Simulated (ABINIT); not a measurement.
Two runs on BP (F-43m).

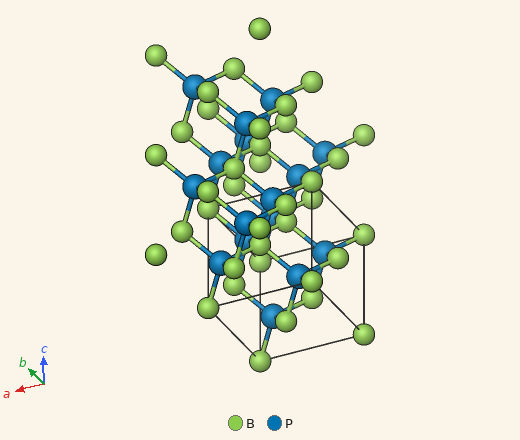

The structure (boron green, phosphorus blue). Bonds to atoms that aren't drawn are left out. 1×2×2 conventional cells are drawn. Some periodic images of atoms are drawn too.

```xyz
2
Lattice="0.0000 2.2690 2.2690 2.2690 0.0000 2.2690 2.2690 2.2690 0.0000" Properties=species:S:1:pos:R:3 pbc="T T T"
B     0.0000    0.0000    0.0000
P     1.1345    1.1345    1.1345
```

The cell and positions come from the Crystallography Open Database and are kept as given unless a step says otherwise.

The first (ABINIT, G0W0 on PBE, norm-conserving files, 6×6×6 mesh, 25 bands, screening to 106.1 eV, Godby-Needs plasmon pole) moved the gap on the mesh from 1.35 eV to 1.93 eV.

What gap does the second give (ABINIT, evGW0 on PBE, norm-conserving files, 6×6×6 mesh, 25 bands, screening to 106.1 eV, Godby-Needs plasmon pole, carried to self-consistency)?

2.01 eV, that is +0.09 eV from the first. Updating the levels in G widens the gap a little.

A denser mesh or path gives a starting gap of 1.26 eV: the GW mesh misses a band edge, so its gaps are not the fundamental one.

Measured cost of this study's runs, whether or not they are used above (ABINIT, PBE, BP, 2 atoms, cutoff 34 Ha), all on 4 MPI ranks of Arm Neoverse V2, shared host:

| run | k-mesh | bands | screening cutoff | frequencies | runs | wall time |
| --- | --- | --- | --- | --- | --- | --- |
| SCF | 8×8×8 | – | – | – | 1 | 3.4 s |
| states at fixed density | 6×6×6 | 29 | – | – | 1 | 3.2 s |
| screening | 6×6×6 | 25 | 3.9 Ha | plasmon pole | 1 | 7.9 s |
| G0W0 self-energy | 6×6×6 | 25 | 3.9 Ha | plasmon pole | 1 | 2.3 s |
| evGW0 self-energy, one cycle | 6×6×6 | 25 | 3.9 Ha | plasmon pole | 3 | 25 s each |

Each time is that of one step. Some steps read the files of earlier runs, which need not all be listed here.

[Paths, hosts, dates, memory and timing lines, banners, echoed tables and standing remarks are left out of the program output.]

[Logs are printed without paths, hosts, clocks, repeated set-up lines and the standing remarks that a program may print on its own settings, such as how far it seeks lower states.]

[Runs of the session that timed out or met a known fault of the program may be left out.]

[Hosts, paths, dates, database ids (printed as entryN), source tags and the programs' standing remarks are cut or masked in the printed files.]

[G0W0 gaps are taken among the corrected bands and points alone; a level outside them can change the order at an edge.]

[Where the unnamed code stands beside ABINIT at settings called matched, ABINIT's density can come from a denser mesh and the files from another edition; pairs whose starting gaps differed by over 0.03 eV were left out, so agreement reads better than it is.]
